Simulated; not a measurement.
# LiHF₂: does the functional matter for S of electrons?

LiHF₂, trigonal, space group R3̄m (No. 166), with a = 2.885 Å and c = 12.989 Å. The same cell, computed in the unnamed code with LDA and r²SCAN; rigid bands, constant relaxation time.

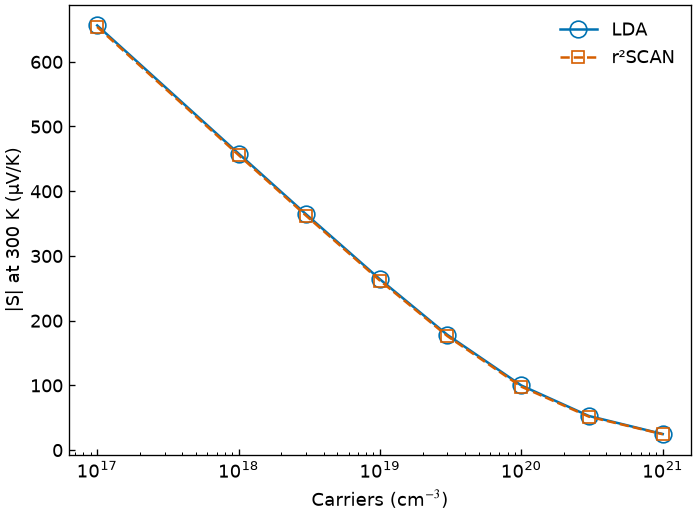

| functional | gap (eV) | |S| at 10²⁰ cm⁻³ (µV/K) |
| --- | --- | --- |
| LDA | 8.26 | 100 |
| r²SCAN | 9.40 | 98 |

The gap ranges from 8.26 to 9.40 eV, but |S| of electrons at 10²⁰ cm⁻³ differs by only 2 µV/K: with one kind of carrier S depends on the shape of its own band edge, not on the gap. A crystal with so wide a gap can hardly be doped like this; the curves show what its bands alone would give. The run says nothing on whether this crystal structure is the stable one.

Measured cost of this study's runs, whether or not they are used above (unnamed code, LiHF2, 4 atoms, k-mesh 9×9×9), all on 2 threads of Arm Neoverse V2, shared host:

| run | level | cutoff | dense mesh | runs | wall time |
| --- | --- | --- | --- | --- | --- |
| SCF | LDA | 420 eV | – | 2 | 1.1 to 1.3 s each |
| cell relaxation | LDA | 420 eV | – | 2 | 4.2 to 11 s each |
| SCF, dense-mesh levels and bands, from a saved state | LDA | 420 eV | 15×15×15 | 1 | 4.5 s |
| SCF and states at listed k-points, from a saved state | LDA | 420 eV | – | 3 | 1.4 to 2.1 s each |
| SCF | r2SCAN | 500 eV | – | 2 | 1.1 to 3 s each |
| SCF, dense-mesh levels and bands, from a saved state | r2SCAN | 500 eV | 15×15×15 | 1 | 7.7 s |
| SCF and states at listed k-points, from a saved state | r2SCAN | 500 eV | – | 3 | 2.9 to 5 s each |
